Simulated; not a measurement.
**Geometry relaxation, with input and output: W$_{12}$S (part 1 of 2)**

- system: W$_{12}$S (slab, 13 atoms in the cell)
- method: DFT PBE, scalar-relativistic, plane waves, PAW, PAW set soft_1, no spin polarisation

The structure derives from an entry of the Crystallography Open Database. The input holds or restrains some coordinates. Forces given for the steps count only the free coordinates. Figures and captions count atoms from 1; the log counts them from 0 in places.

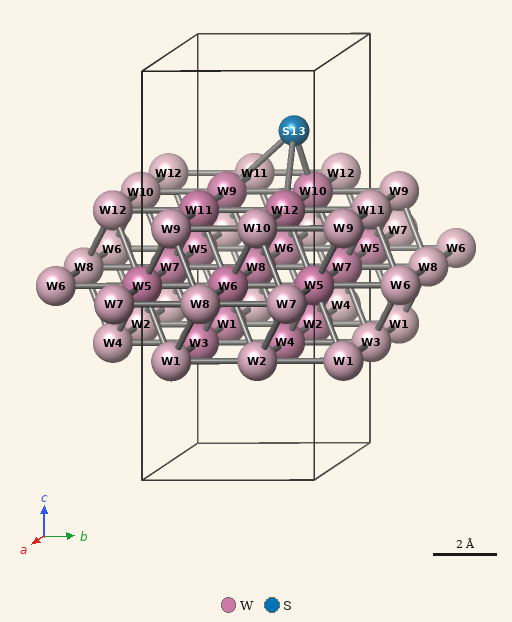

**Figure 1.** The structure as given in the input (ball-and-stick view of the cell of the calculation, with the vacuum cut short, seen slightly off an axis; neighbours outside the cell are drawn fainter; atoms are numbered from 1 in the order of the input). An atom can appear more than once, as a periodic image.

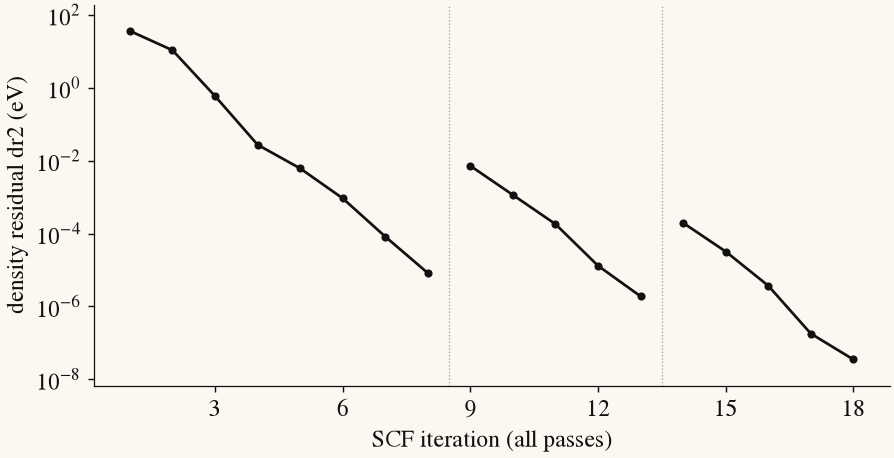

**Figure 2.** Convergence of the self-consistent field: density residual dr2 against the SCF iteration. The dotted lines part the SCF passes of the relaxation: geometry steps, rejected trials and re-solves on a re-selected basis. The passes take 8, 5 and 5 iterations.

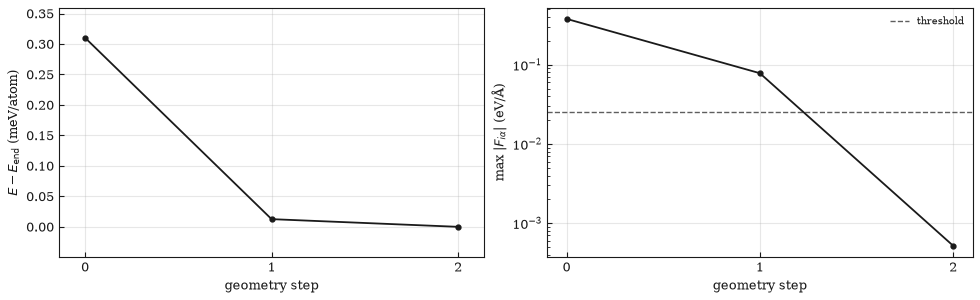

**Figure 3.** Progress of the restrained relaxation, step by step (the first geometry is step 0 here and step 1 in the log).

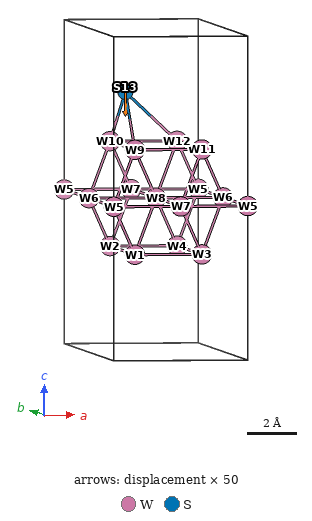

**Figure 4.** The starting structure with the displacements as orange arrows, magnified 50 times (ball-and-stick view of the cell of the calculation, with the vacuum cut short, seen slightly off an axis). After 2 geometry steps the energy has fallen by 0.3 meV per atom. The largest force component goes from 0.38 to 0.00052 eV/Å. S13 moves most: 0.021 Å. W stays in place. The cell stays as it was. Among the contacts that change: W10–S13 2.227 → 2.207 Å, W12–S13 3.030 → 3.016 Å. (Atoms are counted from 1 in the order of the input.)

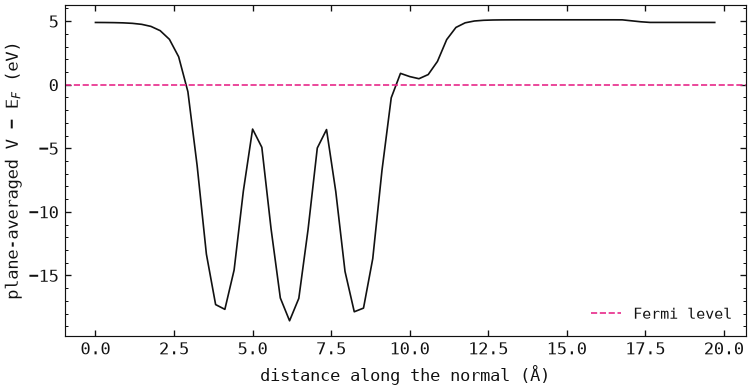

**Figure 5.** Plane average of the electrostatic potential energy of an electron across the cell, from the Fermi level. The vacuum level lies 5.11 eV above the Fermi level on the upper side and 4.90 eV on the lower.

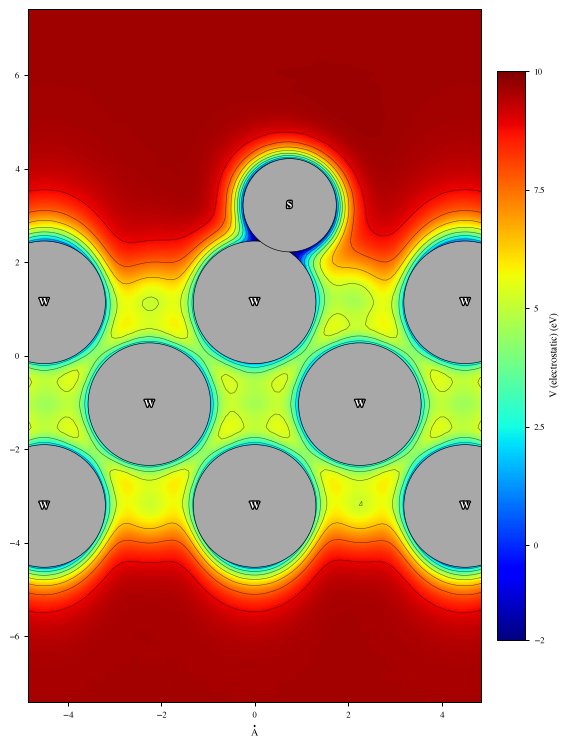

**Figure 6.** Electrostatic potential energy of an electron on the (110) plane of the calculation cell, a cut from vacuum to vacuum. Grey discs, where drawn, cover atomic cores. The fields are those of the smooth PAW valence density.

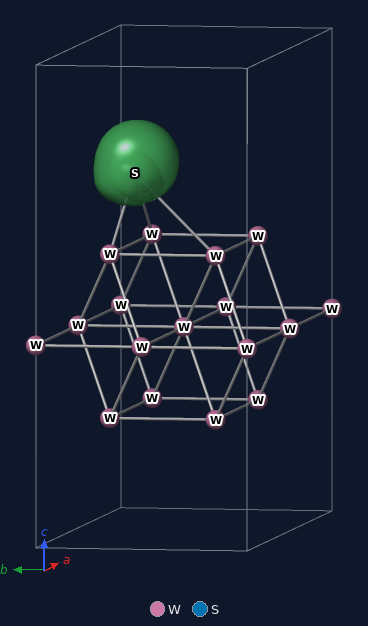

**Figure 7.** Isosurface of the electron localisation function at 0.8 (green), seen at an oblique angle. Core shells and regions of very low density are left out. Sticks mark near contacts. Profiles from the grid: W–S (2.21 Å): the ELF is about 0.50 at the midpoint. W–W (2.70 Å): the ELF is about 0.40 at the midpoint (no shared electron pair).

The input that produced these results follows, with the program's output.

**The input**
```yaml
crystal:
  lattice:
    - [5.5143287168, 0.0, 0.0]
    - [-1.8381095723, 5.1989589724, 0.0]
    - [0.0, 0.0, 19.856216094]
  atoms:
    - { symbol: W, position: [0.25, 0.25, 0.2014482508] }
    - { symbol: W, position: [0.25, 0.75, 0.2014482508] }
    - { symbol: W, position: [0.75, 0.25, 0.2014482508] }
    - { symbol: W, position: [0.75, 0.75, 0.2014482508] }
    - { symbol: W, position: [0.0, 0.0, 0.3111437106] }
    - { symbol: W, position: [0.0, 0.5, 0.3111437106] }
    - { symbol: W, position: [0.5, 0.0, 0.3111437106] }
    - { symbol: W, position: [0.5, 0.5, 0.3111437106] }
    - { symbol: W, position: [0.25, 0.25, 0.4208362789] }
    - { symbol: W, position: [0.25, 0.75, 0.4208362789] }
    - { symbol: W, position: [0.75, 0.25, 0.4208362789] }
    - { symbol: W, position: [0.75, 0.75, 0.4208362789] }
    - { symbol: S, position: [0.3333333333, 0.6666666667, 0.526437871] }
basis:
  ecutwfc: 420
kpoints:
  mp_grid: { grid: [5, 5, 1] }
hamiltonian:
  xc: pbe
  pseudopotentials: { kind: paw, paw: { folder: soft_1 } }
scf:
  occupations: { method: gaussian, width: 0.1 }
output:
  forces: true
  eigenvalues: true
  write_density: true
  write_potential: true
  elf: true
  volumetric_format: npy
relax:
  adjacent_minimum: "off"
  f_tol: 0.025
  max_steps: 16
  constraints:
    - { sites: [0, 1, 2, 3, 4, 5, 6, 7, 8, 9, 10, 11] }
    - { sites: [12], fix: xy }
efield:
  axis: 3
  dipole_correction: true
  ramp_width: 0.04
```

Launched with:
```bash
dft run input.yaml --threads 4 --pin off --max-ram 12288MiB --backend cpu --events-out ev --progress --plain --runs-dir out
```

**What the program printed**
```
Engine: dft, x86_64-unknown-linux-gnu
Pseudopotentials: kind: paw
Pseudopotential: W, paw, valence charge 14, recommended cutoff 420 eV (normal), [file]
Pseudopotential: S, paw, valence charge 6, recommended cutoff 420 eV (normal), [file]
Functional definition: PBE
  parameter kappa = 0.804
  parameter beta = 0.06672455060314922
  exchange = pbe_x(kappa = kappa, mu = beta*pi^2/3)
  correlation = pbe_c(beta = beta)
Crystal: 13 atoms, lattice volume = 569.253 Å³
Basis set: ecut = 420 eV, 11115 PW (Γ), exchange–correlation on 80×80×270 points (8 copies of the dense FFT grid, shifted against one another)
Bands: 105, of which v1, the nominal top of the filled ones, is band 87 counted from 1 (86 counted from 0)
Symmetry: 2 space group operations
Space group: Cm (ITA 8), of the structure as read, at distance tolerance 8.3e-5 Å
k-points: 9 of 25 (time reversal used)
Non-local potential: W, projectors of the file, l = 0: 3, l = 1: 2, l = 2: 2, l = 3: 1
Non-local potential: S, projectors of the file, l = 0: 2, l = 1: 2, l = 2: 1
PAW form: soft (Blöchl's): semilocal exchange-correlation on the pseudo side does not see the compensation charge
PAW one-centre angular grid: W, 590 points (default); XC on 64 Gauss nodes
PAW one-centre angular grid: S, 110 points (default); XC on 64 Gauss nodes
Initial density: superposition of atomic densities (neutral atoms: chi_scale 0, normalization atom)
Initial wavefunctions: pseudopotential atomic-orbital guess
Functional: x = pbe(κ = 0.804, μ = 0.2195149727645171), c = pbe(β = 0.06672455060314922)
SCF iter   1: F=—  HF=-125528.490986 eV  |F-HF|=—  |Δ(HF+E_count)|=         —  Δρ=4.13e-2  dr2=3.65e1  ethr=3.10e-3  p=0.000 e·Å  D=1.35e-7 V/Å  ΔV_dip=-0.00 eV  dr2_dipole=3.76e-1  V_vac-E_F(+/−)=6.94/6.94 eV  ⟨swp⟩=9.9  Hψ=4757  notcnv=0
efield: sawtooth ramp at fractional position 0.8439 (placed from the atoms, in the widest stretch of the axis that holds none; the zero of the levels goes with the place), width 0.0400; the density the first Hamiltonian is built on has a dipole p = 0.000 e·Å; the dipole correction subtracts the counter field D = 1.35e-7 V/Å, which shifts the + side's vacuum level by -0.00 eV against the − side's; the planar-averaged density in the ramp window peaks in size at 3.4e-7 e/Å³
preconditioner: auto → LDOS  [metal: Δε(μ)=0.054 eV  Ē_g=5.044 eV  σ=0.100 eV  W_gap=0.30  n_scr=94 (ndim 8)  ℏωp=13.7 eV  f_vac=0.533  D(μ)=10.29/eV (n_scr^D=60)  β→1.0]
SCF iter   2: F=—  HF=-125524.593599 eV  |F-HF|=—  |Δ(HF+E_count)|=    3.90e0  Δρ=2.46e-2  dr2=1.08e1  ethr=3.10e-3  p=0.011 e·Å  D=3.36e-3 V/Å  ΔV_dip=-0.07 eV  dr2_dipole=1.11e-1  V_vac-E_F(+/−)=4.72/4.79 eV  ⟨swp⟩=4.0  Hψ=2264  notcnv=0  defer=88
SCF iter   3: F=—  HF=-125522.931319 eV  |F-HF|=—  |Δ(HF+E_count)|=    1.66e0  Δρ=5.54e-3  dr2=5.96e-1  ethr=3.10e-3  p=-0.016 e·Å  D=-5.05e-3 V/Å  ΔV_dip=0.10 eV  dr2_dipole=8.51e-3  V_vac-E_F(+/−)=5.41/5.30 eV  ⟨swp⟩=3.0  Hψ=1815  notcnv=0  defer=84
SCF iter   4: F=—  HF=-125522.836861 eV  |F-HF|=—  |Δ(HF+E_count)|=   9.45e-2  Δρ=1.50e-3  dr2=2.75e-2  ethr=3.43e-4  p=-0.027 e·Å  D=-8.52e-3 V/Å  ΔV_dip=0.17 eV  dr2_dipole=2.41e-3  V_vac-E_F(+/−)=5.23/5.06 eV  ⟨swp⟩=3.4  Hψ=1849  notcnv=0  defer=84
SCF iter   5: F=—  HF=-125522.837697 eV  |F-HF|=—  |Δ(HF+E_count)|=   8.36e-4  Δρ=6.58e-4  dr2=6.17e-3  ethr=1.58e-5  p=-0.032 e·Å  D=-1.01e-2 V/Å  ΔV_dip=0.20 eV  dr2_dipole=3.31e-5  V_vac-E_F(+/−)=5.17/4.97 eV  ⟨swp⟩=2.3  Hψ=1472  notcnv=0  defer=84
SCF iter   6: F=—  HF=-125522.837823 eV  |F-HF|=—  |Δ(HF+E_count)|=   1.26e-4  Δρ=2.47e-4  dr2=9.31e-4  ethr=3.55e-6  p=-0.035 e·Å  D=-1.12e-2 V/Å  ΔV_dip=0.22 eV  dr2_dipole=7.56e-6  V_vac-E_F(+/−)=5.15/4.93 eV  ⟨swp⟩=3.1  Hψ=1699  notcnv=0  defer=84
SCF iter   7: F=—  HF=-125522.837869 eV  |F-HF|=—  |Δ(HF+E_count)|=   4.54e-5  Δρ=8.35e-5  dr2=8.28e-5  ethr=5.35e-7  p=-0.037 e·Å  D=-1.18e-2 V/Å  ΔV_dip=0.23 eV  dr2_dipole=1.97e-9  V_vac-E_F(+/−)=5.15/4.91 eV  ⟨swp⟩=2.7  Hψ=1464  notcnv=0  defer=84
SCF iter   8: F=-125522.837902 eV  HF=-125522.837900 eV  |F-HF|=1.64e-6  |Δ(HF+E_count)|=   3.16e-5  Δρ=3.02e-5  dr2=8.27e-6  ethr=8.98e-9  p=-0.038 e·Å  D=-1.20e-2 V/Å  ΔV_dip=0.24 eV  dr2_dipole=5.92e-9  V_vac-E_F(+/−)=5.14/4.91 eV  ⟨swp⟩=26.0  Hψ=11572  notcnv=0
SCF 1 converged in 8 iterations: F = -125522.837902 eV  dr2 = 8.27e-6
  greatest PAW one-centre occupation: 0.999 electrons in one spin orbital (limit 2), on the W atom at site 9 (counted from 0), in its partial waves of l = 0
relax step   1: F+E_penalty+E_count = -125522.83790180 eV  Δ(F+E_penalty+E_count) = +0.000e0 eV  max|allowed force component| = 3.803e-1 eV/Å  Δτ_max = 0.0000 Å  (8 SCF iters, dr2 threshold 1.56e-5 eV, accepted)
Initial density: handed on by an earlier stage of this run
Initial wavefunctions: those handed on with the density
iter 1 solved again at ethr=4.15e-6 eV; its pass at ethr=3.10e-3 eV (dr2=7.22e-3 eV) is discarded
SCF iter   1: F=—  HF=-125522.842856 eV  |F-HF|=—  |Δ(HF+E_count)|=         —  Δρ=6.94e-4  dr2=7.23e-3  ethr=4.15e-6  p=-0.038 e·Å  D=-1.20e-2 V/Å  ΔV_dip=0.24 eV  dr2_dipole=1.49e-3  V_vac-E_F(+/−)=5.14/4.91 eV  ⟨swp⟩=2.3  Hψ=2609  notcnv=0  defer=16
efield: sawtooth ramp at fractional position 0.8439 (handed on by an earlier solve), width 0.0400; the density the first Hamiltonian is built on has a dipole p = -0.038 e·Å; the dipole correction subtracts the counter field D = -1.20e-2 V/Å, which shifts the + side's vacuum level by +0.24 eV against the − side's; the planar-averaged density in the ramp window peaks in size at 4.1e-6 e/Å³
preconditioner: auto → LDOS  [metal: Δε(μ)=0.044 eV  Ē_g=4.717 eV  σ=0.100 eV  W_gap=0.24  n_scr=94 (ndim 8)  ℏωp=13.7 eV  f_vac=0.543  D(μ)=12.98/eV (n_scr^D=80)  β→1.0]
SCF iter   2: F=—  HF=-125522.842041 eV  |F-HF|=—  |Δ(HF+E_count)|=   8.14e-4  Δρ=3.33e-4  dr2=1.15e-3  ethr=4.15e-6  p=-0.031 e·Å  D=-9.74e-3 V/Å  ΔV_dip=0.19 eV  dr2_dipole=7.84e-6  V_vac-E_F(+/−)=5.10/4.90 eV  ⟨swp⟩=2.7  Hψ=1230  notcnv=0  defer=16
SCF iter   3: F=—  HF=-125522.841814 eV  |F-HF|=—  |Δ(HF+E_count)|=   2.27e-4  Δρ=1.19e-4  dr2=1.82e-4  ethr=6.63e-7  p=-0.032 e·Å  D=-1.02e-2 V/Å  ΔV_dip=0.20 eV  dr2_dipole=2.16e-7  V_vac-E_F(+/−)=5.11/4.90 eV  ⟨swp⟩=3.0  Hψ=1819  notcnv=0  defer=16
SCF iter   4: F=—  HF=-125522.841774 eV  |F-HF|=—  |Δ(HF+E_count)|=   4.06e-5  Δρ=2.61e-5  dr2=1.31e-5  ethr=1.05e-7  p=-0.032 e·Å  D=-1.01e-2 V/Å  ΔV_dip=0.20 eV  dr2_dipole=8.30e-9  V_vac-E_F(+/−)=5.10/4.90 eV  ⟨swp⟩=2.8  Hψ=1578  notcnv=0  defer=16
SCF iter   5: F=-125522.841772 eV  HF=-125522.841773 eV  |F-HF|=1.02e-6  |Δ(HF+E_count)|=   3.87e-7  Δρ=1.08e-5  dr2=1.90e-6  ethr=5.20e-9  p=-0.032 e·Å  D=-1.00e-2 V/Å  ΔV_dip=0.20 eV  dr2_dipole=1.53e-7  V_vac-E_F(+/−)=5.10/4.90 eV  ⟨swp⟩=20.9  Hψ=9477  notcnv=0
SCF 2 converged in 5 iterations: F = -125522.841772 eV  dr2 = 1.90e-6
relax step   2: F+E_penalty+E_count = -125522.84177242 eV  Δ(F+E_penalty+E_count) = -3.871e-3 eV  max|allowed force component| = 7.832e-2 eV/Å  Δτ_max = 0.0251 Å  (5 SCF iters, dr2 threshold 9.04e-6 eV, accepted)
```

Cost: the PBE relaxation behind this (13 atoms in its input) took 45 s of wall time on 4 threads of Intel Xeon Platinum 8488C (Sapphire Rapids), with a peak memory of 1.6 GiB. The host was shared with other jobs. The program was a development build.
